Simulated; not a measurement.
# Amorphous Si (76 atoms): a short ab initio trajectory

Wanted: a short trajectory of amorphous Si (76 atoms) with its pair distributions.

Method: Kohn-Sham DFT, PBE, PAW (set soft_2), plane waves.

**Experiments to compare with.** Si-Si coordination number quoted from the high-resolution X-ray diffraction study of Laaziri et al (as quoted in “Relationship between diffraction peak, network topology, and amorphous-forming ability in silicon and silica”, 2021, PMC8590056): number of Si about Si 3.9.

**1. Starting point**

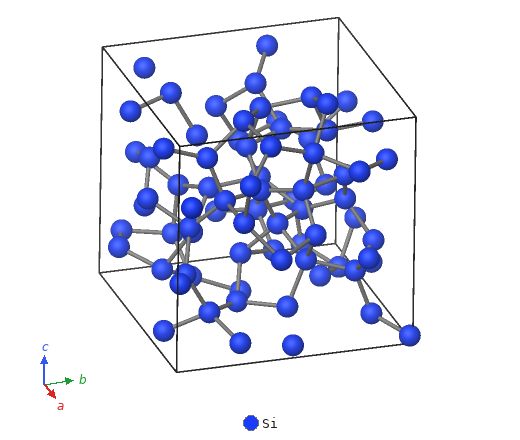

Start, viewed slightly off an axis; silicon blue. Bonds to atoms that aren't drawn are left out. Some periodic images of atoms are drawn too.

The cell holds 76 atoms: 76 Si. Cell: a = 11.521 Å, b = 11.521 Å, c = 11.521 Å, α = 90.0°, β = 90.0°, γ = 90.0°. 76 atoms (76 Si) placed at random at 2.32 g/cm³, melted at 3500 K for 10 ps at fixed volume with the Tersoff potential (Tersoff, Phys. Rev. B 39, 5566 (1989)). Quenched from 3100 K to 500 K at 10 K/ps and fixed volume, annealed at 900 K for 50 ps, held 5 ps.

What the set-up can't give: The quench rate of 10 K/ps is many orders above laboratory rates, so the cell is likely richer in defects and strain than a real sample. The network of bonds at the start is that of the classical potential that made the cell. Sampling is at Γ alone, for a cell whose shortest periodic width is 12 Å.

**2. Dynamics at 600 K**

A Langevin thermostat couples each atom to a heat bath, at the price of damped dynamics. The time step is 2.0 fs.

Contents of input.yaml:

```yaml
crystal:
  lattice:
    - [11.5206, 0.0, 0.0]
    - [0.0, 11.5206, 0.0]
    - [0.0, 0.0, 11.5206]
  atoms:
    - { symbol: Si, position: [0.95, 0.28552, 0.07037] }
    - { symbol: Si, position: [0.64106, 0.37171, 0.10822] }
    - { symbol: Si, position: [0.06368, 0.07066, 0.20779] }
    - { symbol: Si, position: [0.29236, 0.29258, 0.07379] }
    - { symbol: Si, position: [0.89287, 0.31356, 0.57323] }
    - { symbol: Si, position: [0.69684, 0.04495, 0.04457] }
    - { symbol: Si, position: [0.69534, 0.29656, 0.58705] }
    - { symbol: Si, position: [0.4938, 0.7925, 0.74485] }
    - { symbol: Si, position: [0.20573, 0.5953, 0.2961] }
    - { symbol: Si, position: [0.22056, 0.80848, 0.58627] }
    - { symbol: Si, position: [0.87022, 0.62539, 0.46932] }
    - { symbol: Si, position: [0.81901, 0.62821, 0.80846] }
    - { symbol: Si, position: [0.2523, 0.20827, 0.88077] }
    - { symbol: Si, position: [0.12072, 0.4444, 0.73406] }
    - { symbol: Si, position: [0.99357, 0.05757, 0.71783] }
    - { symbol: Si, position: [0.2888, 0.30945, 0.69567] }
    - { symbol: Si, position: [0.29405, 0.9171, 0.03733] }
    - { symbol: Si, position: [0.03432, 0.16731, 0.90136] }
    - { symbol: Si, position: [0.7671, 0.54377, 0.11797] }
    - { symbol: Si, position: [0.96724, 0.50327, 0.03988] }
    - { symbol: Si, position: [0.27633, 0.86382, 0.39973] }
    - { symbol: Si, position: [0.53303, 0.97594, 0.15672] }
    - { symbol: Si, position: [0.31265, 0.35567, 0.46859] }
    - { symbol: Si, position: [0.66371, 0.22923, 0.77096] }
    - { symbol: Si, position: [0.95813, 0.77817, 0.76921] }
    - { symbol: Si, position: [0.21972, 0.57791, 0.86097] }
    - { symbol: Si, position: [0.6526, 0.3857, 0.9099] }
    - { symbol: Si, position: [0.33483, 0.65216, 0.70124] }
    - { symbol: Si, position: [0.4369, 0.71169, 0.38334] }
    - { symbol: Si, position: [0.55015, 0.7061, 0.92803] }
    - { symbol: Si, position: [0.3985, 0.1341, 0.17345] }
    - { symbol: Si, position: [0.452, 0.24083, 0.34839] }
    - { symbol: Si, position: [0.3392, 0.48631, 0.00599] }
    - { symbol: Si, position: [0.05768, 0.67875, 0.94308] }
    - { symbol: Si, position: [0.32414, 0.08017, 0.43076] }
    - { symbol: Si, position: [0.99064, 0.99008, 0.0301] }
    - { symbol: Si, position: [0.76493, 0.21411, 0.13464] }
    - { symbol: Si, position: [0.11769, 0.29032, 0.40339] }
    - { symbol: Si, position: [0.11996, 0.2684, 0.19324] }
    - { symbol: Si, position: [0.56597, 0.5641, 0.39478] }
    - { symbol: Si, position: [0.48467, 0.98864, 0.75568] }
    - { symbol: Si, position: [0.74266, 0.61316, 0.61405] }
    - { symbol: Si, position: [0.55781, 0.85215, 0.46454] }
    - { symbol: Si, position: [0.79897, 0.81713, 0.25631] }
    - { symbol: Si, position: [0.05053, 0.47341, 0.23422] }
    - { symbol: Si, position: [0.31806, 0.01671, 0.85336] }
    - { symbol: Si, position: [0.50328, 0.50569, 0.88641] }
    - { symbol: Si, position: [0.66175, 0.04506, 0.83544] }
    - { symbol: Si, position: [0.1144, 0.81831, 0.07115] }
    - { symbol: Si, position: [0.65, 0.9441, 0.30871] }
    - { symbol: Si, position: [0.81737, 0.88369, 0.06603] }
    - { symbol: Si, position: [0.76281, 0.11168, 0.31459] }
    - { symbol: Si, position: [0.7476, 0.70765, 0.9852] }
    - { symbol: Si, position: [0.50111, 0.43089, 0.25229] }
    - { symbol: Si, position: [0.44929, 0.78704, 0.08282] }
    - { symbol: Si, position: [0.0185, 0.73878, 0.58223] }
    - { symbol: Si, position: [0.43618, 0.47117, 0.69094] }
    - { symbol: Si, position: [0.96359, 0.82128, 0.38213] }
    - { symbol: Si, position: [0.25277, 0.99783, 0.22608] }
    - { symbol: Si, position: [0.12654, 0.77968, 0.27882] }
    - { symbol: Si, position: [0.82312, 0.93815, 0.74329] }
    - { symbol: Si, position: [0.50458, 0.0323, 0.54696] }
    - { symbol: Si, position: [0.60671, 0.47635, 0.57084] }
    - { symbol: Si, position: [0.954, 0.02662, 0.36787] }
    - { symbol: Si, position: [0.96378, 0.31555, 0.76733] }
    - { symbol: Si, position: [0.62366, 0.17242, 0.45229] }
    - { symbol: Si, position: [0.98445, 0.44397, 0.4331] }
    - { symbol: Si, position: [0.18186, 0.97773, 0.71227] }
    - { symbol: Si, position: [0.10475, 0.54941, 0.56191] }
    - { symbol: Si, position: [0.39065, 0.60798, 0.19274] }
    - { symbol: Si, position: [0.84861, 0.43674, 0.87527] }
    - { symbol: Si, position: [0.30709, 0.57257, 0.48685] }
    - { symbol: Si, position: [0.01095, 0.14443, 0.52163] }
    - { symbol: Si, position: [0.21074, 0.13566, 0.58545] }
    - { symbol: Si, position: [0.6781, 0.80825, 0.62816] }
    - { symbol: Si, position: [0.74478, 0.62715, 0.3055] }
kpoints:
  mp_grid: { grid: [1, 1, 1] }
hamiltonian:
  xc: pbe
scf:
  occupations: { method: fermi_dirac, width: 0.05 }
output:
  forces: true
md:
  timestep: 2.0
  n_steps: 196
  ensemble: nvt_langevin
  temperature: 600
  initial_velocities: maxwell_boltzmann
  seed: 9109
```

Started as:

```
$ dft run input.yaml --threads 4 --pin off --max-ram 8192MiB --backend cpu --events-out ev --progress --plain --runs-dir out
```

Numbers of over 12 decimals in the logs are rounded to 6 here.

The program printed:

```text
Warning: md: disabling space-group detection — thermal motion breaks the input geometry's symmetry, so no spatial operation reduces the k-mesh or symmetrises the density; time reversal is kept, so that k and −k are solved as one point where they differ and the mesh holds both, and exact exchange and, on two spinor components, a DFT+U term hold to it where the run has them: [...]
Engine: dft, x86_64-unknown-linux-gnu
Pseudopotentials: kind: paw
Pseudopotential: Si, paw, valence charge 4, recommended cutoff 420 eV (normal), Si.paw
Functional definition: PBE
  parameter kappa = 0.804
  parameter beta = 0.066725
  exchange = pbe_x(kappa = kappa, mu = beta*pi^2/3)
  correlation = pbe_c(beta = beta)
Crystal: 76 atoms, lattice volume = 1529.063 Å³
Basis set: ecut = 420 eV, 29855 PW (Γ), exchange–correlation on 160×160×160 points (8 copies of the dense FFT grid, shifted against one another)
Bands: 228, of which v1, the nominal top of the filled ones, is band 152 counted from 1 (151 counted from 0)
Symmetry: 1 space group operations
k-points: 1
Non-local potential: Si, projectors of the file, l = 0: 2, l = 1: 2, l = 2: 2
PAW form: soft (Blöchl's): semilocal exchange-correlation on the pseudo side does not see the compensation charge
PAW one-centre angular grid: Si, 110 points (default); XC on 64 Gauss nodes
Initial density: superposition of atomic densities (neutral atoms: chi_scale 0, normalization atom), corrected by the library's trained network
Initial wavefunctions: pseudopotential atomic-orbital guess
Functional: x = pbe(κ = 0.804, μ = 0.219515), c = pbe(β = 0.066725)
SCF iter   1: F=—  HF=-48295.580709 eV  |F-HF|=—  |Δ(HF+E_count)|=         —  Δρ=4.01e-3  dr2=7.84e-1  ethr=1.77e-3  ⟨swp⟩=6.0  Hψ=1055  notcnv=0  defer=32
preconditioner: auto → Resta (q_TF=auto, 2.084 Å⁻¹)  ε∞=6.0  [insulator: Δε(μ)=0.128 eV  Ē_g=7.441 eV  σ=0.050 eV  W_gap=0.56  n_scr=250 (ndim 8)  ℏωp=16.6 eV  f_vac=0.001  D(μ)=19.80/eV (n_scr^D=80)  ε∞_Penn≈6.0]
SCF iter   2: F=—  HF=-48295.489275 eV  |F-HF|=—  |Δ(HF+E_count)|=   9.14e-2  Δρ=2.10e-3  dr2=1.30e-1  ethr=2.58e-4  ⟨swp⟩=2.0  Hψ=269  notcnv=0  defer=38
SCF iter   3: F=—  HF=-48295.474427 eV  |F-HF|=—  |Δ(HF+E_count)|=   1.48e-2  Δρ=5.00e-4  dr2=6.22e-3  ethr=4.29e-5  ⟨swp⟩=3.0  Hψ=373  notcnv=0  defer=38
SCF iter   4: F=—  HF=-48295.475714 eV  |F-HF|=—  |Δ(HF+E_count)|=   1.29e-3  Δρ=1.53e-4  dr2=7.77e-4  ethr=2.05e-6  ⟨swp⟩=3.0  Hψ=338  notcnv=0  defer=38
SCF iter   5: F=—  HF=-48295.476180 eV  |F-HF|=—  |Δ(HF+E_count)|=   4.66e-4  Δρ=4.75e-5  dr2=1.24e-4  ethr=2.56e-7  ⟨swp⟩=2.0  Hψ=262  notcnv=0  defer=38
SCF iter   6: F=—  HF=-48295.476247 eV  |F-HF|=—  |Δ(HF+E_count)|=   6.72e-5  Δρ=1.83e-5  dr2=2.14e-5  ethr=4.07e-8  ⟨swp⟩=2.0  Hψ=262  notcnv=0  defer=38
SCF iter   7: F=—  HF=-48295.476314 eV  |F-HF|=—  |Δ(HF+E_count)|=   6.67e-5  Δρ=6.50e-6  dr2=1.88e-6  ethr=7.05e-9  ⟨swp⟩=2.0  Hψ=375  notcnv=0  defer=49
SCF iter   8: F=—  HF=-48295.476316 eV  |F-HF|=—  |Δ(HF+E_count)|=   2.09e-6  Δρ=2.07e-6  dr2=2.39e-7  ethr=6.18e-10  ⟨swp⟩=2.0  Hψ=329  notcnv=0  defer=49
SCF iter   9: F=-48295.476316 eV  HF=-48295.476316 eV  |F-HF|=1.64e-8  |Δ(HF+E_count)|=   2.27e-7  Δρ=7.99e-7  dr2=4.82e-8  ethr=2.50e-11  ⟨swp⟩=5.0  Hψ=695  notcnv=0
SCF 1 converged in 9 iterations: F = -48295.476316 eV  dr2 = 4.82e-8
  greatest PAW one-centre occupation: 0.680 electrons in one spin orbital (limit 2), on the Si atom at site 37 (counted from 0), in its partial waves of l = 0
md step     0: t =     0.00 fs  T =   592.1 K  F+E_penalty+E_count = -48295.47631647 eV  E_kin = 5.816700 eV  (9 SCF iters)
[... from here on, the SCF cycles and remarks between the steps are left out ...]
md step     1: t =     2.00 fs  T =   624.2 K  F+E_penalty+E_count = -48295.57483059 eV  E_kin = 6.132114 eV  (7 SCF iters)
md step     2: t =     4.00 fs  T =   628.9 K  F+E_penalty+E_count = -48295.60530629 eV  E_kin = 6.178411 eV  (7 SCF iters)
md step     3: t =     6.00 fs  T =   608.7 K  F+E_penalty+E_count = -48295.57534270 eV  E_kin = 5.979611 eV  (7 SCF iters)
md step     4: t =     8.00 fs  T =   625.6 K  F+E_penalty+E_count = -48295.48370605 eV  E_kin = 6.145865 eV  (7 SCF iters)
md step     5: t =    10.00 fs  T =   586.8 K  F+E_penalty+E_count = -48295.35281716 eV  E_kin = 5.764720 eV  (5 SCF iters)
md step     6: t =    12.00 fs  T =   575.3 K  F+E_penalty+E_count = -48295.21172808 eV  E_kin = 5.651588 eV  (5 SCF iters)
md step     7: t =    14.00 fs  T =   571.2 K  F+E_penalty+E_count = -48295.05567962 eV  E_kin = 5.611374 eV  (5 SCF iters)
md step     8: t =    16.00 fs  T =   566.0 K  F+E_penalty+E_count = -48294.89101981 eV  E_kin = 5.559784 eV  (5 SCF iters)
md step     9: t =    18.00 fs  T =   534.7 K  F+E_penalty+E_count = -48294.74908119 eV  E_kin = 5.253190 eV  (5 SCF iters)
md step    10: t =    20.00 fs  T =   535.4 K  F+E_penalty+E_count = -48294.64756831 eV  E_kin = 5.259222 eV  (7 SCF iters)
md step    11: t =    22.00 fs  T =   522.9 K  F+E_penalty+E_count = -48294.56650155 eV  E_kin = 5.136505 eV  (5 SCF iters)
md step    12: t =    24.00 fs  T =   533.0 K  F+E_penalty+E_count = -48294.49550371 eV  E_kin = 5.235811 eV  (5 SCF iters)
md step    13: t =    26.00 fs  T =   518.8 K  F+E_penalty+E_count = -48294.44142491 eV  E_kin = 5.096263 eV  (5 SCF iters)
md step    14: t =    28.00 fs  T =   520.9 K  F+E_penalty+E_count = -48294.40604595 eV  E_kin = 5.117320 eV  (5 SCF iters)
md step    15: t =    30.00 fs  T =   513.4 K  F+E_penalty+E_count = -48294.39584812 eV  E_kin = 5.043067 eV  (5 SCF iters)
md step    16: t =    32.00 fs  T =   538.0 K  F+E_penalty+E_count = -48294.39503567 eV  E_kin = 5.284783 eV  (5 SCF iters)
md step    17: t =    34.00 fs  T =   514.1 K  F+E_penalty+E_count = -48294.38136899 eV  E_kin = 5.050159 eV  (5 SCF iters)
md step    18: t =    36.00 fs  T =   504.8 K  F+E_penalty+E_count = -48294.37731957 eV  E_kin = 4.958963 eV  (5 SCF iters)
md step    19: t =    38.00 fs  T =   489.6 K  F+E_penalty+E_count = -48294.38343114 eV  E_kin = 4.809642 eV  (5 SCF iters)
md step    20: t =    40.00 fs  T =   504.4 K  F+E_penalty+E_count = -48294.40115139 eV  E_kin = 4.955175 eV  (7 SCF iters)
md step    21: t =    42.00 fs  T =   489.3 K  F+E_penalty+E_count = -48294.42559742 eV  E_kin = 4.806937 eV  (5 SCF iters)
md step    22: t =    44.00 fs  T =   516.6 K  F+E_penalty+E_count = -48294.45371153 eV  E_kin = 5.075243 eV  (5 SCF iters)
md step    23: t =    46.00 fs  T =   513.9 K  F+E_penalty+E_count = -48294.47498807 eV  E_kin = 5.048358 eV  (5 SCF iters)
[...]
md step   189: t =   378.00 fs  T =   572.9 K  F+E_penalty+E_count = -48294.05980375 eV  E_kin = 5.627759 eV  (5 SCF iters)
md step   190: t =   380.00 fs  T =   575.7 K  F+E_penalty+E_count = -48294.18577506 eV  E_kin = 5.655867 eV  (7 SCF iters)
md step   191: t =   382.00 fs  T =   594.8 K  F+E_penalty+E_count = -48294.30400484 eV  E_kin = 5.842888 eV  (5 SCF iters)
md step   192: t =   384.00 fs  T =   636.6 K  F+E_penalty+E_count = -48294.41416544 eV  E_kin = 6.253636 eV  (5 SCF iters)
md step   193: t =   386.00 fs  T =   670.3 K  F+E_penalty+E_count = -48294.49231249 eV  E_kin = 6.584737 eV  (5 SCF iters)
md step   194: t =   388.00 fs  T =   701.1 K  F+E_penalty+E_count = -48294.52560687 eV  E_kin = 6.887275 eV  (5 SCF iters)
md step   195: t =   390.00 fs  T =   696.5 K  F+E_penalty+E_count = -48294.51003633 eV  E_kin = 6.842146 eV  (5 SCF iters)
md step   196: t =   392.00 fs  T =   710.5 K  F+E_penalty+E_count = -48294.46366249 eV  E_kin = 6.979813 eV  (7 SCF iters)
NSCF: frozen V_eff on 1 k-points
the band table was solved once a step of the walk had ended and its energy, with any forces and stress, was formed, with the checks that follow a solve (908 applications of the Hamiltonian). They found nothing against the state; the energy, forces and stress were not computed again (output.eigenvalues in the input reference)
SCF converged after 7 iterations
Free energy (F): -48294.463662 eV
Harris-Foulkes:  -48294.463662 eV  (|F-HF|=6.55e-10)
Internal energy: -48294.322569 eV  (E = F + TS)
E sigma→0 (E₀):  -48294.393116 eV
Entropy (-TS):   -0.141094 eV (-1.856 meV/atom)
Fermi energy:    6.348981 eV
--- Per-component energies (eV) ---
  E_band       = 370.857508
  E_kinetic    = 3021.882432
  E_local      = -2332.734096  (includes V_loc(G=0)·N_el)
  E_nonlocal   = 1961.802100
  E_hartree    = 712.271653
  E_xc         = -4179.408946
  E_vxc        = -3531.814376  (∫ρ·V_xc dr)
  E_paw        = -38954.769739  (= ΣΔE_a)
  E_vpaw       = -172.823559  (= ΣTr[D̂ρ^β])
  E_aug_tail   = 0.000488  (compensation charges beyond the density's cutoff)
  E_ewald      = -8523.366461
  E_smearing   = -0.141094  (= −TS)
  E_closure    = -0.000000  (closes the sum)
  Σ components = -48294.463662   (vs F -48294.463662, Δ=0.00e0)
--- Forces (eV/Å), atoms counted from 1 ---
  atom   1  Si    -0.19065419    -0.09976346     0.89711135
  atom   2  Si     0.04248662     0.63889465    -1.09653299
  atom   3  Si     0.33750315     0.78302785     0.58235362
  atom   4  Si     0.96328542     0.51097370     1.04921895
  atom   5  Si     0.48313070     0.37935324    -0.33103057
  atom   6  Si    -0.89928620    -0.69359133    -0.26604068
  atom   7  Si    -0.73966543     0.10799327     0.62826033
  atom   8  Si    -0.22786647     1.02812826    -1.73335807
  atom   9  Si     1.23852939     0.01553806     0.30895204
  atom  10  Si     0.58891404     0.15619569     0.19743779
  atom  11  Si     0.02939118     0.47612688     0.61894749
  atom  12  Si     0.19235196    -0.23622696     0.29763916
  atom  13  Si    -1.23895074     0.50149751    -1.61454441
  atom  14  Si    -0.19734897     0.42989026    -0.08040835
[...]
atom  75  Si     0.81242363    -1.31185281     1.05393787
  atom  76  Si    -1.23691001     0.45623876    -0.03495190
  max |Σ_I F_I| component: 7.26e-6 eV/Å
--- Band table (eV) ---
  k-point 0: bands = ["-6.0569", "-5.4294", "-5.2079", "-5.0899", [... 212 levels ...], "9.8026", "9.8096", "9.9123", "9.9875", "10.0234", "10.0872", "10.1115", "10.1582", "10.2054", "10.2705", "10.2822", "10.3544"]
--- MD trajectory: 196 steps, t = 0.0 → 392.0 fs ---
  final state: T = 710.5 K   F+E_penalty+E_count = -48294.46366249 eV   E_kin = 6.979813 eV
```

It took 17 min on 4 threads of Intel Xeon Platinum 8259CL at 2.50GHz (Skylake/Cascade Lake), shared host; peak memory 1.6 GiB; 62 min of CPU time.

Reading the cycles: dr2 is the Hartree energy of the density residual (eV), the measure of convergence; HF is the Harris–Foulkes estimate of the energy, which meets the free energy F at convergence.

The program notes that it switched symmetry off.

The trajectory, sampled:

| time (fs) | T (K) | potential (meV/atom) |
| --- | --- | --- |
| 0.0 | 592 | 0.0 |
| 26.0 | 519 | 13.6 |
| 52.0 | 551 | 13.0 |
| 78.0 | 518 | 23.2 |
| 104.0 | 564 | 25.6 |
| 130.0 | 540 | 40.6 |
| 156.0 | 547 | 41.3 |
| 182.0 | 684 | 23.3 |
| 210.0 | 636 | 21.4 |
| 236.0 | 617 | 15.6 |
| 262.0 | 614 | 16.4 |
| 288.0 | 452 | 27.0 |
| 314.0 | 586 | 18.4 |
| 340.0 | 602 | 13.8 |
| 366.0 | 495 | 27.1 |
| 392.0 | 711 | 13.3 |

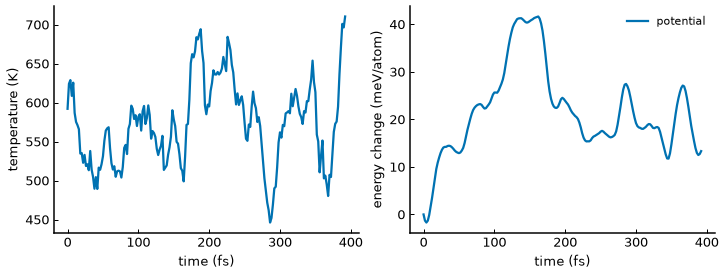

Temperature and energies against time.

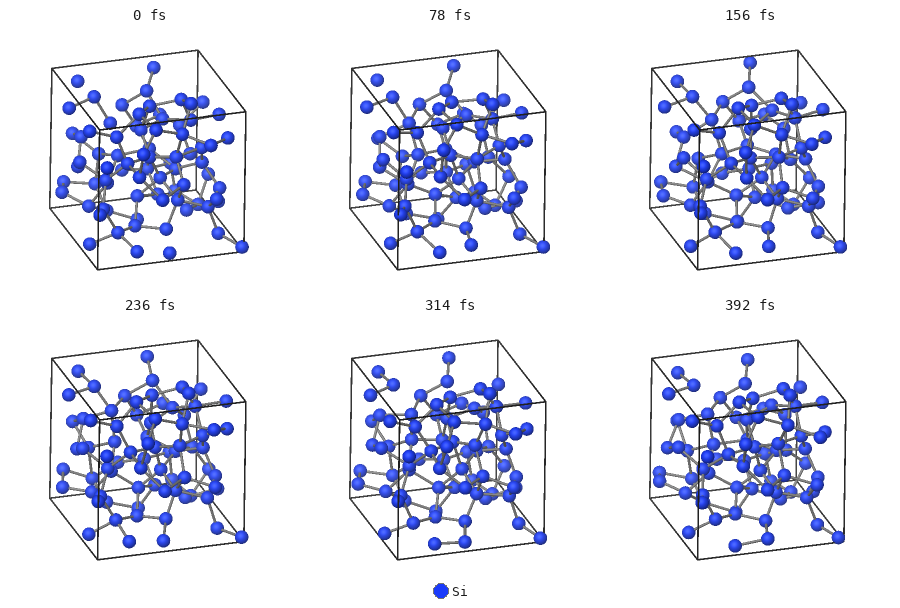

6 frames of the run. Bonds to atoms that aren't drawn are left out.

Mean square displacement from the first frame to the last: Si 0.18 Å².

The mean square displacement, Si by time lag:

| time lag (fs) | mean square displacement, Si (Å²) |
| --- | --- |
| 2.0 | 2.0e-4 |
| 18.0 | 0.0141 |
| 34.0 | 0.0396 |
| 50.0 | 0.0636 |
| 58.0 | 0.0733 |
| 74.0 | 0.0901 |
| 90.0 | 0.107 |
| 106.0 | 0.124 |
| 122.0 | 0.139 |
| 138.0 | 0.150 |
| 146.0 | 0.154 |
| 162.0 | 0.161 |
| 178.0 | 0.167 |
| 196.0 | 0.174 |

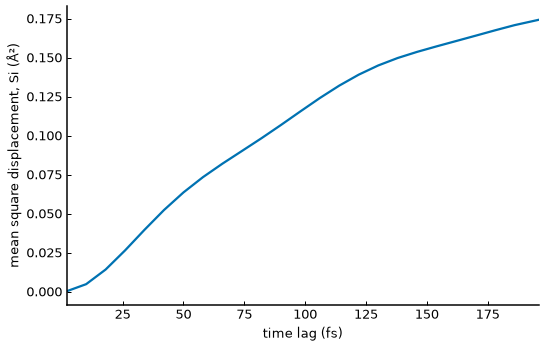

Mean square displacement, Si against time lag.

Over the second half of 392 fs the temperature averages 584 K with swings of 57 K r.m.s. The atoms reach a mean square displacement of 0.18 Å² at the end; the farthest move is 1.13 Å. The count of bonds goes from 160 in the first frame to 162 in the last, by one set of cutoffs: 8 pairs passed out of them and 10 came within. The run spans 0.39 ps, too short for its means to be equilibrium values.

[end of part 1 of 2]

[Logs are printed without paths, hosts, clocks, repeated set-up lines and the standing remarks that a program may print on its own settings, such as how far it seeks lower states.]

[Hosts, paths, dates, database ids (printed as entryN), source tags and the programs' standing remarks are cut or masked in the printed files.]
